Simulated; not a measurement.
# C₂H₅GeSi: molecular dynamics

- system: C₂H₅GeSi, multiplicity 2
- method: ROKS revPBE-d3bjatm/6-31G*

The geometry comes from this level: PBE0-D4/def2-TZVP.

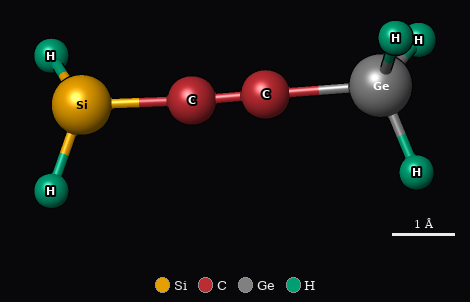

Fig. 1: The starting structure (ball-and-stick view, seen at a tilt). Sticks mark near contacts. Bond lengths as drawn: C–C 1.22 Å, C–Ge 1.90 Å, C–Si 1.80 Å, Ge–H 1.53 Å and H–Si 1.48 Å.

Input:
```yaml
crystal:
  periodic: [false, false, false]
  atoms:
    - {symbol: Si, position_ang: [0.082094, 2.336532, -1.455874]}
    - {symbol: C, position_ang: [0.032422, 0.807034, -0.505519]}
    - {symbol: C, position_ang: [0.108456, -0.236482, 0.118533]}
    - {symbol: Ge, position_ang: [0.202093, -1.863527, 1.097113]}
    - {symbol: H, position_ang: [-0.734530, 2.241754, -2.691146]}
    - {symbol: H, position_ang: [-0.281929, 3.510563, -0.624708]}
    - {symbol: H, position_ang: [1.629303, -2.414551, 0.994559]}
    - {symbol: H, position_ang: [-0.796592, -2.855513, 0.490478]}
    - {symbol: H, position_ang: [-0.152817, -1.572109, 2.559464]}
basis:
  gaussian: {orbitals: "6-31G*"}
magnetization: {spin_polarized: false, initial_magnetization: 1}
hamiltonian: {xc: {name: revPBE}, dispersion: d3bjatm}
md: {timestep: 2 fs, n_steps: 20, ensemble: nve, temperature: 500, initial_velocities: maxwell_boltzmann, seed: 800}
```

Hardware: 4 threads of Intel Xeon, 15 GiB of memory available, shared host.

Command:
```bash
dft run in.yaml --threads 4 --pin off --events-out ev --progress --plain --max-ram 10444MiB
```

Output:
```
Functional definition: revPBE
  name "revPBE"
  cite "Zhang & Yang, Phys. Rev. Lett. 80, 890 (1998) doi:10.1103/PhysRevLett.80.890"
  cite "Perdew, Burke & Ernzerhof, Phys. Rev. Lett. 77, 3865 (1996) doi:10.1103/PhysRevLett.77.3865"
  parameter kappa = 1.245
  parameter beta = 0.06672455060314922
  exchange = pbe_x(kappa = kappa, mu = beta*pi^2/3)
  correlation = pbe_c(beta = beta)
1111 factors; their error is unknown
mean field evaluation 1: about -66526.2378 eV, gradient 5.0e1 eV
mean field evaluation 2: about -66486.6744 eV, gradient 1.1e2 eV
mean field evaluation 4: about -66531.7299 eV, gradient 2.6e1 eV
mean field evaluation 8: about -66533.4788 eV, gradient 2.7e-1 eV
mean field evaluation 16: about -66533.4224 eV, gradient 6.6e-5 eV
mean field -66533.42244595 eV, -2445.0581769153 hartree, gradient 1.2e-5 eV, S^2 0.750000; 1 other end points of the search recorded, 0 dependent functions left out
the calculation of the forces begins
reference -66533.42250761 eV, -2445.0581791811 hartree; 32, 31 occupied and 62, 63 virtual orbitals, 1111 factors
md step     0: t =     0.00 fs  T =   500.0 K  F+E_penalty+E_count = -66533.87623544 eV  E_kin = 0.452410 eV  conserved = -66533.42382544 eV  (51 SCF iters)
these checks for a lower state are left out or cut short: starts, cluster_reference, orbital_swaps, neighbouring_geometries, increment
1111 factors; their error is unknown
mean field evaluation 32: about -66533.3345 eV, gradient 3.6e0 eV
mean field -66533.31854967 eV, -2445.0543587973 hartree, gradient 1.3e-5 eV, S^2 0.750000; 0 other end points of the search recorded, 0 dependent functions left out
[... from here on the field's lines of each further geometry are left out, up to the last ...]
md step     1: t =     2.00 fs  T =   403.6 K  F+E_penalty+E_count = -66533.77553572 eV  E_kin = 0.365211 eV  conserved = -66533.41032498 eV  (32 SCF iters, 3 dispersion substeps)
md step     2: t =     4.00 fs  T =   311.5 K  F+E_penalty+E_count = -66533.68470756 eV  E_kin = 0.281845 eV  conserved = -66533.40286258 eV  (32 SCF iters, 3 dispersion substeps)
md step     3: t =     6.00 fs  T =   324.4 K  F+E_penalty+E_count = -66533.70843911 eV  E_kin = 0.293543 eV  conserved = -66533.41489611 eV  (31 SCF iters, 3 dispersion substeps)
md step     4: t =     8.00 fs  T =   303.4 K  F+E_penalty+E_count = -66533.68947797 eV  E_kin = 0.274513 eV  conserved = -66533.41496485 eV  (32 SCF iters, 3 dispersion substeps)
md step     5: t =    10.00 fs  T =   218.5 K  F+E_penalty+E_count = -66533.60586882 eV  E_kin = 0.197713 eV  conserved = -66533.40815560 eV  (31 SCF iters, 3 dispersion substeps)
md step     6: t =    12.00 fs  T =   185.9 K  F+E_penalty+E_count = -66533.56784942 eV  E_kin = 0.168240 eV  conserved = -66533.39960965 eV  (31 SCF iters, 3 dispersion substeps)
md step     7: t =    14.00 fs  T =   295.7 K  F+E_penalty+E_count = -66533.68043890 eV  E_kin = 0.267548 eV  conserved = -66533.41289105 eV  (30 SCF iters, 3 dispersion substeps)
md step     8: t =    16.00 fs  T =   370.4 K  F+E_penalty+E_count = -66533.76012287 eV  E_kin = 0.335115 eV  conserved = -66533.42500741 eV  (30 SCF iters, 3 dispersion substeps)
md step     9: t =    18.00 fs  T =   284.6 K  F+E_penalty+E_count = -66533.66230675 eV  E_kin = 0.257519 eV  conserved = -66533.40478728 eV  (30 SCF iters, 3 dispersion substeps)
md step    10: t =    20.00 fs  T =   266.2 K  F+E_penalty+E_count = -66533.64452933 eV  E_kin = 0.240898 eV  conserved = -66533.40363177 eV  (31 SCF iters, 3 dispersion substeps)
md step    11: t =    22.00 fs  T =   346.0 K  F+E_penalty+E_count = -66533.73307240 eV  E_kin = 0.313051 eV  conserved = -66533.42002120 eV  (31 SCF iters, 3 dispersion substeps)
md step    12: t =    24.00 fs  T =   312.7 K  F+E_penalty+E_count = -66533.70087110 eV  E_kin = 0.282893 eV  conserved = -66533.41797808 eV  (31 SCF iters, 3 dispersion substeps)
md step    13: t =    26.00 fs  T =   180.4 K  F+E_penalty+E_count = -66533.56610032 eV  E_kin = 0.163215 eV  conserved = -66533.40288485 eV  (30 SCF iters, 3 dispersion substeps)
md step    14: t =    28.00 fs  T =   161.2 K  F+E_penalty+E_count = -66533.54538259 eV  E_kin = 0.145867 eV  conserved = -66533.39951514 eV  (30 SCF iters, 3 dispersion substeps)
md step    15: t =    30.00 fs  T =   284.9 K  F+E_penalty+E_count = -66533.67644420 eV  E_kin = 0.257824 eV  conserved = -66533.41861988 eV  (30 SCF iters, 3 dispersion substeps)
md step    16: t =    32.00 fs  T =   309.9 K  F+E_penalty+E_count = -66533.70179668 eV  E_kin = 0.280419 eV  conserved = -66533.42137762 eV  (31 SCF iters, 3 dispersion substeps)
md step    17: t =    34.00 fs  T =   223.4 K  F+E_penalty+E_count = -66533.60032820 eV  E_kin = 0.202133 eV  conserved = -66533.39819530 eV  (33 SCF iters, 3 dispersion substeps)
md step    18: t =    36.00 fs  T =   292.2 K  F+E_penalty+E_count = -66533.67057298 eV  E_kin = 0.264381 eV  conserved = -66533.40619222 eV  (31 SCF iters, 3 dispersion substeps)
md step    19: t =    38.00 fs  T =   432.8 K  F+E_penalty+E_count = -66533.81639856 eV  E_kin = 0.391646 eV  conserved = -66533.42475302 eV  (30 SCF iters, 3 dispersion substeps)
the calculation of the forces begins
reference -66533.32404625 eV, -2445.0545607929 hartree; 32, 31 occupied and 62, 63 virtual orbitals, 1111 factors
1111 factors; their error is unknown
mean field evaluation 192: about -66526.3649 eV, gradient 4.9e1 eV
mean field -66533.32398467 eV, -2445.0545585298 hartree, gradient 2.3e-5 eV, S^2 0.750000; 2 other end points of the search recorded, 0 dependent functions left out
the calculation of the forces begins
reference -66533.32404625 eV, -2445.0545607929 hartree; 32, 31 occupied and 62, 63 virtual orbitals, 1111 factors
md step    20: t =    40.00 fs  T =   395.0 K  F+E_penalty+E_count = -66533.77395653 eV  E_kin = 0.357447 eV  conserved = -66533.41650987 eV  (52 SCF iters, 3 dispersion substeps)
```

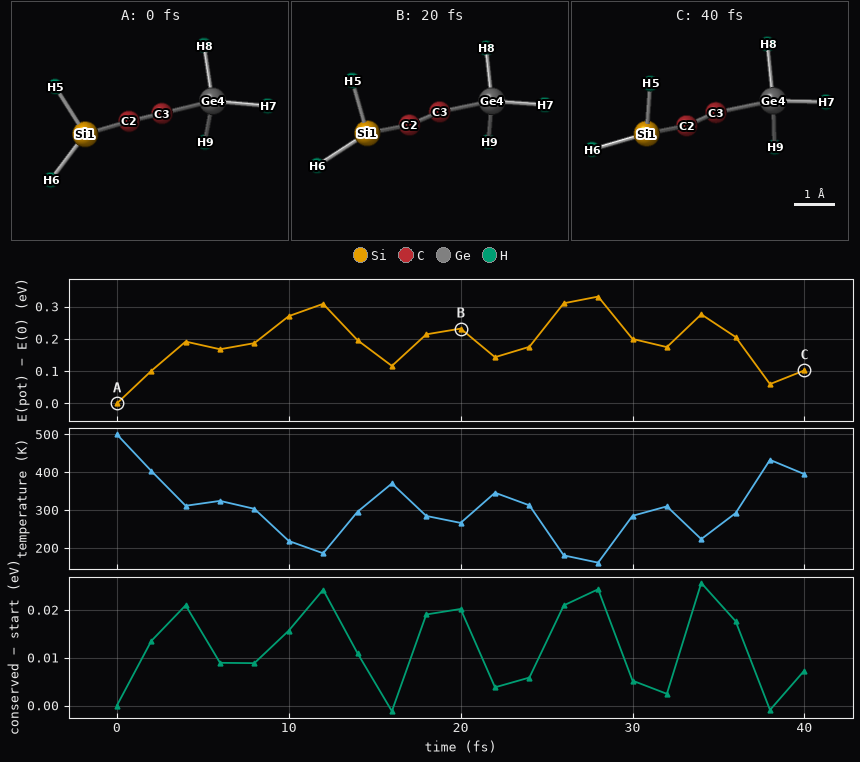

Fig. 2: Frames of the molecular dynamics (ball-and-stick, seen at a tilt) above the curves, on which the letters mark them. The trajectory kept here has 21 frames over 40 fs. The temperature starts at 500 K, ranges from 161 to 500 K and averages 291 K over the second half. The potential energy ends 0.102 eV above its first value. The conserved quantity stays within 0.027 eV. After an unweighted best fit of the last frame on the first, the root-mean-square displacement is 0.41 Å, and H5 has moved furthest (0.70 Å).

```
Total energy: -66533.77401811 eV, -2445.0710969538 hartree
Atom 0 at     0.115220     2.323788    -1.479738 Å, force     0.422681    -0.519108    -0.362105 eV/Å
Atom 1 at     0.020446     0.899368    -0.361204 Å, force    -0.314151     0.393132    -0.356108 eV/Å
Atom 2 at    -0.076872    -0.188446     0.216284 Å, force     0.368471    -0.582161     0.397670 eV/Å
Atom 3 at     0.216690    -1.872679     1.077139 Å, force    -0.272680    -0.481089     0.558517 eV/Å
Atom 4 at    -0.121157     1.833246    -2.891357 Å, force     0.020779     0.165484     0.150699 eV/Å
Atom 5 at    -0.765649     3.439031    -1.111550 Å, force    -0.368033     0.418912     0.180510 eV/Å
Atom 6 at     1.563913    -2.483314     0.535611 Å, force    -0.292947     0.162225     0.087174 eV/Å
Atom 7 at    -0.985905    -2.889297     0.746037 Å, force     0.569024     0.554418     0.192867 eV/Å
Atom 8 at     0.348566    -1.647607     2.669676 Å, force    -0.133143    -0.111814    -0.849224 eV/Å
Dipole moment:     0.024900    -0.079244     0.019134 e Å
```

Trajectory as extended XYZ (Å, eV, eV/Å), 11 of the 21 frames kept, from step=0 to step=20:
```
9
Properties=species:S:1:pos:R:3:forces:R:3 step=0 time_fs=0.0 energy=-66533.87624 temperature=500.0
Si    0.0821    2.3365   -1.4559    0.2610   0.0115  -0.0637
C     0.0324    0.8070   -0.5055   -0.1308   1.5773  -0.9407
C     0.1085   -0.2365    0.1185    0.1292  -1.7321   1.0345
Ge    0.2021   -1.8635    1.0971   -0.0163   0.1648  -0.0949
H    -0.7345    2.2418   -2.6911   -0.1751   0.0117  -0.2486
H    -0.2819    3.5106   -0.6247   -0.0891   0.2535   0.1438
H     1.6293   -2.4146    0.9946    0.2696  -0.1212  -0.0092
H    -0.7966   -2.8555    0.4905   -0.1845  -0.2022  -0.1039
H    -0.1528   -1.5721    2.5595   -0.0641   0.0368   0.2827
9
Properties=species:S:1:pos:R:3:forces:R:3 step=2 time_fs=4.0 energy=-66533.68471 temperature=311.5
Si    0.0872    2.3053   -1.4444   -0.3031   2.2147  -0.4561
C     0.0425    0.8459   -0.5013   -0.0740  -2.3777   1.3525
C     0.0807   -0.2368    0.1261    0.1087   1.1005  -0.6158
Ge    0.2016   -1.8589    1.0920    1.0456   0.6060  -0.5337
H    -0.6972    2.1649   -2.7268    0.0546   0.0943   0.1046
H    -0.3743    3.5238   -0.5745    0.2647  -0.6511  -0.6257
H     1.6362   -2.3930    0.9505    0.2235  -0.1289  -0.0561
H    -0.7597   -2.7855    0.4694   -0.9652  -0.9839  -0.4099
H    -0.0357   -1.5197    2.5135   -0.3549   0.1262   1.2402
9
Properties=species:S:1:pos:R:3:forces:R:3 step=4 time_fs=8.0 energy=-66533.68948 temperature=303.4
Si    0.0909    2.2854   -1.4355   -0.2653   2.2722  -1.2727
C     0.0515    0.8579   -0.4819   -0.1474  -2.3719   1.3101
C     0.0545   -0.2264    0.1278    0.2117   0.4095  -0.1697
Ge    0.2029   -1.8533    1.0861    0.0772  -0.2173   0.2406
H    -0.6533    2.1020   -2.7491    0.1479   0.1243   0.2391
H    -0.4311    3.4517   -0.6094    0.1204  -0.1058  -0.3164
H     1.6717   -2.3895    0.8991   -0.3269   0.0274   0.0046
H    -0.8432   -2.8398    0.4026    0.3494   0.2666   0.5556
H     0.0324   -1.4564    2.6216   -0.1671  -0.4051  -0.5913
9
Properties=species:S:1:pos:R:3:forces:R:3 step=6 time_fs=12.0 energy=-66533.56785 temperature=185.9
Si    0.0935    2.2774   -1.4333    0.4410   0.7550  -1.2772
C     0.0588    0.8432   -0.4479   -0.0950   1.4757  -0.9174
C     0.0309   -0.2136    0.1289    0.2066  -3.0516   1.7808
Ge    0.2045   -1.8479    1.0805   -0.3469  -0.3351   0.3908
H    -0.5900    2.0567   -2.7410   -0.0581   0.0314  -0.1841
H    -0.4750    3.3725   -0.6859   -0.4047   1.0194   0.4504
H     1.6637   -2.3836    0.8478   -0.2896   0.0149   0.0173
H    -0.8857   -2.8651    0.4113    0.6898   0.5895   0.7397
H     0.0729   -1.4499    2.6568   -0.1431  -0.4990  -1.0003
9
Properties=species:S:1:pos:R:3:forces:R:3 step=8 time_fs=16.0 energy=-66533.76012 temperature=370.4
Si    0.0979    2.2745   -1.4377   -0.0114   1.3919  -0.3173
C     0.0647    0.8424   -0.4227   -0.1743   0.3771  -0.3298
C     0.0099   -0.2344    0.1497    0.1989  -0.9015   0.5837
Ge    0.2054   -1.8433    1.0757    0.2030  -0.2851   0.0359
H    -0.5337    2.0167   -2.7576   -0.0959  -0.0166  -0.2789
H    -0.5669    3.4208   -0.7122    0.1135  -0.0019  -0.1637
H     1.6170   -2.3772    0.7980    0.2629  -0.1518  -0.0676
H    -0.8353   -2.8121    0.5247   -0.3124  -0.3386   0.0490
H     0.0908   -1.5146    2.5571   -0.1843  -0.0736   0.4887
9
Properties=species:S:1:pos:R:3:forces:R:3 step=10 time_fs=20.0 energy=-66533.64453 temperature=266.2
Si    0.1023    2.2790   -1.4443   -0.5779   1.5044  -0.2383
C     0.0682    0.8456   -0.4013   -0.4054  -1.9222   0.8519
C    -0.0084   -0.2656    0.1774    0.2287   2.7811  -1.3810
Ge    0.2069   -1.8393    1.0709    0.8380  -0.9840   0.1894
H    -0.4892    1.9757   -2.8099    0.1243   0.0684   0.2305
H    -0.6444    3.4758   -0.7579    0.5028  -0.6859  -0.4667
H     1.6038   -2.3917    0.7393    0.2130  -0.1114  -0.0279
H    -0.8320   -2.8102    0.6472   -0.8588  -0.8381  -0.3783
H     0.0820   -1.5918    2.5294   -0.0649   0.1877   1.2204
9
Properties=species:S:1:pos:R:3:forces:R:3 step=12 time_fs=24.0 energy=-66533.70087 temperature=312.7
Si    0.1039    2.2911   -1.4522   -0.0587  -0.0878  -0.2390
C     0.0668    0.8285   -0.3714   -0.3281   0.5676  -0.5834
C    -0.0240   -0.2659    0.1900    0.0621   1.1861  -0.4962
Ge    0.2098   -1.8376    1.0669   -0.2927  -2.4526   1.5977
H    -0.4281    1.9441   -2.8324    0.1341   0.0530   0.2587
H    -0.6537    3.4399   -0.8668   -0.0067   0.0796   0.0690
H     1.6183   -2.4215    0.6777   -0.2876   0.0944   0.1405
H    -0.9354   -2.9129    0.7210    0.5569   0.5363  -0.0194
H     0.0653   -1.6451    2.6553    0.2207   0.0234  -0.7280
9
Properties=species:S:1:pos:R:3:forces:R:3 step=14 time_fs=28.0 energy=-66533.54538 temperature=161.2
Si    0.1054    2.3028   -1.4612    0.6601  -1.1973   0.2366
C     0.0613    0.8193   -0.3493   -0.1411   3.4195  -2.1206
C    -0.0388   -0.2522    0.1969   -0.1023  -1.4786   0.9128
Ge    0.2123   -1.8409    1.0660   -0.7315  -2.4468   1.7790
H    -0.3485    1.9190   -2.8216   -0.0421  -0.0931  -0.2706
H    -0.6668    3.4191   -0.9652   -0.5381   0.7953   0.4715
H     1.5953   -2.4391    0.6358   -0.2005   0.0908   0.1305
H    -0.9675   -2.9467    0.7868    0.7942   0.8075  -0.0918
H     0.0801   -1.6920    2.6889    0.3012   0.1027  -1.0475
9
Properties=species:S:1:pos:R:3:forces:R:3 step=16 time_fs=32.0 energy=-66533.70180 temperature=309.9
Si    0.1097    2.3091   -1.4689   -0.1580   0.1033   0.5446
C     0.0535    0.8481   -0.3512   -0.4199   0.3578  -0.4690
C    -0.0545   -0.2518    0.2125    0.1638   1.4024  -0.5839
Ge    0.2133   -1.8492    1.0687    0.0299  -1.3289   0.6700
H    -0.2731    1.8821   -2.8451   -0.0307  -0.0210  -0.1749
H    -0.7443    3.4944   -1.0033    0.2875  -0.4484  -0.0657
H     1.5465   -2.4450    0.6117    0.3274  -0.0946  -0.0691
H    -0.8921   -2.8701    0.8358   -0.4260  -0.2858  -0.4389
H     0.1394   -1.7219    2.5813    0.2260   0.3153   0.5870
9
Properties=species:S:1:pos:R:3:forces:R:3 step=18 time_fs=36.0 energy=-66533.67057 temperature=292.2
Si    0.1135    2.3154   -1.4741   -0.4390   0.4644  -0.1237
C     0.0405    0.8828   -0.3598   -0.5714  -1.6985   0.7164
C    -0.0682   -0.2352    0.2215    0.4069   2.6556  -1.2685
Ge    0.2144   -1.8604    1.0729    0.6443  -0.4472  -0.0684
H    -0.2015    1.8436   -2.8907    0.0682   0.2015   0.3444
H    -0.7861    3.5136   -1.0460    0.4756  -0.7058  -0.1812
H     1.5407   -2.4624    0.5790    0.2179  -0.0321  -0.0843
H    -0.8786   -2.8339    0.8204   -0.9533  -0.7375  -0.4341
H     0.2340   -1.7053    2.5559    0.1507   0.2995   1.0994
9
Properties=species:S:1:pos:R:3:forces:R:3 step=20 time_fs=40.0 energy=-66533.77396 temperature=395.0
Si    0.1152    2.3238   -1.4797    0.4227  -0.5191  -0.3621
C     0.0204    0.8994   -0.3612   -0.3142   0.3931  -0.3561
C    -0.0769   -0.1884    0.2163    0.3685  -0.5822   0.3977
Ge    0.2167   -1.8727    1.0771   -0.2727  -0.4811   0.5585
H    -0.1212    1.8332   -2.8914    0.0208   0.1655   0.1507
H    -0.7656    3.4390   -1.1116   -0.3680   0.4189   0.1805
H     1.5639   -2.4833    0.5356   -0.2929   0.1622   0.0872
H    -0.9859   -2.8893    0.7460    0.5690   0.5544   0.1929
H     0.3486   -1.6476    2.6697   -0.1331  -0.1118  -0.8492
```

Key numbers:

```json
{"quantity": "outcome", "value": "finished"}
{"quantity": "mean temperature over the second half", "value": "291 K"}
{"quantity": "trajectory", "value": "20 steps, 40 fs"}
{"quantity": "ensemble", "value": "nve"}
{"quantity": "temperature in the input", "value": "500 K"}
{"quantity": "time step", "value": "2 fs"}
{"quantity": "potential energy (last step)", "value": "−66533.7740 eV"}
{"quantity": "mean-field energy (last step)", "value": "−66533.3240 eV"}
{"quantity": "dispersion energy (last step)", "value": "−0.4500 eV"}
{"quantity": "⟨S²⟩ (last step)", "value": "0.750"}
{"quantity": "SCF solution under orbital rotations (last step)", "value": "stable"}
{"quantity": "largest force (length of the vector) (last step)", "value": "0.867 eV/Å"}
{"quantity": "dipole moment (last step)", "value": "0.41 D"}
{"quantity": "wall time", "value": "18 s (CPU time 66 s)"}
{"quantity": "peak memory", "value": "0.2 GiB"}
```

Remarks:

So short a trajectory is not equilibrated.
